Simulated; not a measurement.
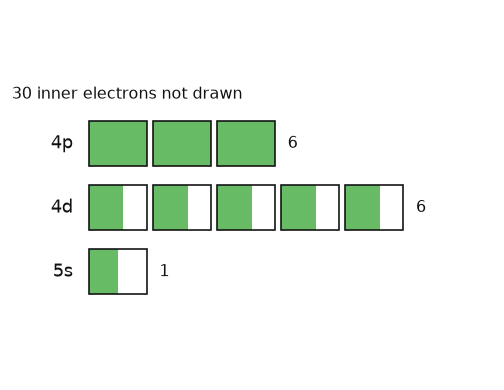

*The outer shells as the input fills them: a box for each of the 2l + 1 orbitals, shaded by the share of the shell that is filled, with the electron count at the right.*

# Atomic calculation for Rh²⁺

- system: Rh²⁺ (Z = 45, 43 electrons) in the configuration [Kr] 4d6 5s1 (high spin).
- method: non-relativistic Kohn-Sham, PBE, spin-polarised, spherical densities, point nucleus (the in-house radial solver)

**Input file**
```
Z 45
configuration [Kr] 4d6 5s1
relativity non-relativistic
functional pbe,pbe
spin polarised
nucleus point
```

Energies in input and log are in hartree, lengths in bohr.

**The program's output**
```
1s      1   1.0000        -823.12892145
2s      1   1.0000        -117.90834065
2p      1   3.0000        -109.37727064
3s      1   1.0000         -21.77784725
3p      1   3.0000         -18.40242421
3d      1   5.0000         -12.18652809
4s      1   1.0000          -3.81787988
4p      1   3.0000          -2.78490045
4d      1   5.0000          -1.15132032
5s      1   1.0000          -0.78780277
1s      2   1.0000        -823.12795315
2s      2   1.0000        -117.88086456
2p      2   3.0000        -109.35692447
3s      2   1.0000         -21.76410672
3p      2   3.0000         -18.38644226
3d      2   5.0000         -12.16195769
4s      2   1.0000          -3.69845297
4p      2   3.0000          -2.66151927
4d      2   1.0000          -1.02523018
5s      2   0.0000          -0.70252662
Etot -4686.46396815017
Ekin 4684.46554307708
Encl -11118.248262086587
Eh 1882.2436757734986
Exc -134.9249249141621
err 2.681953118375651e-09
it 14
```

**Orbitals**

```tsv
orbital	occupation	energy (eV)	⟨r⟩ (bohr)	outer maximum (bohr)
1s up	1	−22398.5	0.03385	0.0224
1s down	1	−22398.5	0.03385	0.0224
2s up	1	−3208.4	0.1473	0.125
2s down	1	−3207.7	0.1473	0.125
2p up	3	−2976.3	0.1260	0.0979
2p down	3	−2975.8	0.1260	0.0979
3s up	1	−592.605	0.4030	0.363
3s down	1	−592.232	0.4029	0.363
3p up	3	−500.755	0.3959	0.350
3p down	3	−500.321	0.3958	0.350
3d up	5	−331.612	0.3699	0.292
3d down	5	−330.944	0.3698	0.292
4s up	1	−103.890	1.003	0.906
4s down	1	−100.640	0.9995	0.903
4p up	3	−75.781	1.079	0.952
4p down	3	−72.424	1.076	0.949
4d up	5	−31.329	1.377	1.11
4d down	1	−27.898	1.388	1.10
5s up	1	−21.437	2.624	2.34
5s down	0	−19.117	2.686	2.38
```

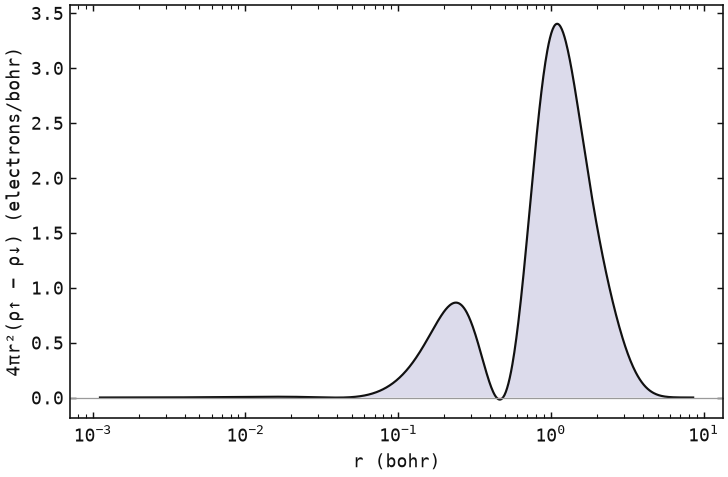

*The radial spin density.*

The curve integrates to 5 unpaired electrons, held by 4d (+4) and 5s (+1). Its largest value, 3.40 electrons/bohr, lies near r = 1.1 bohr. Regions of the opposite sign are negligible. At the nucleus the spin density is 11.7 bohr⁻³.

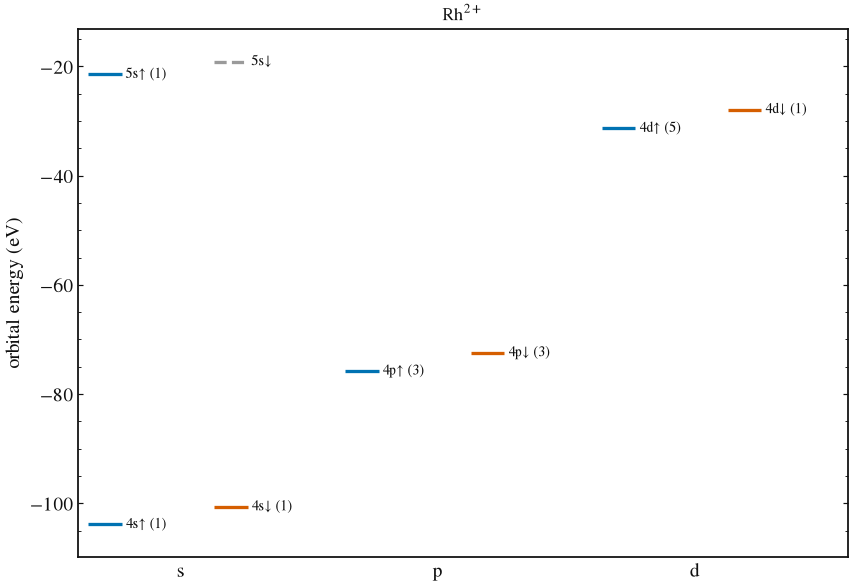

*The outer levels are drawn (occupations in brackets, up spins at the left of each column and down spins at the right, empty levels dashed).*

The highest occupied level is 5s up at −21.4 eV. The highest 5 occupied levels, from the top down, are 5s up (−21.4 eV), 4d down (−27.9 eV), 4d up (−31.3 eV), 4p down (−72.4 eV), 4p up (−75.8 eV). The lowest empty level drawn is 5s down at −19.1 eV. The largest exchange splitting (down less up) among the shells drawn in both spins is that of 4d, 3.43 eV.

**Summary**

```
                       quantity                      value
                        outcome                  converged
                   total energy         −4686.4640 hartree
                 kinetic energy          4684.4655 hartree
        electron–nucleus energy        −11118.2483 hartree
                 Hartree energy          1882.2437 hartree
    exchange–correlation energy        −134.924925 hartree
radius at density 0.001 e/bohr³                  3.81 bohr
                 SCF iterations                         14
                       hardware  1 CPU thread, shared host
```

**Notes**

Relativity is left out, which matters for an atom this heavy.

Time and hardware: the run behind this took 0.25 s on one thread (processor not recorded).
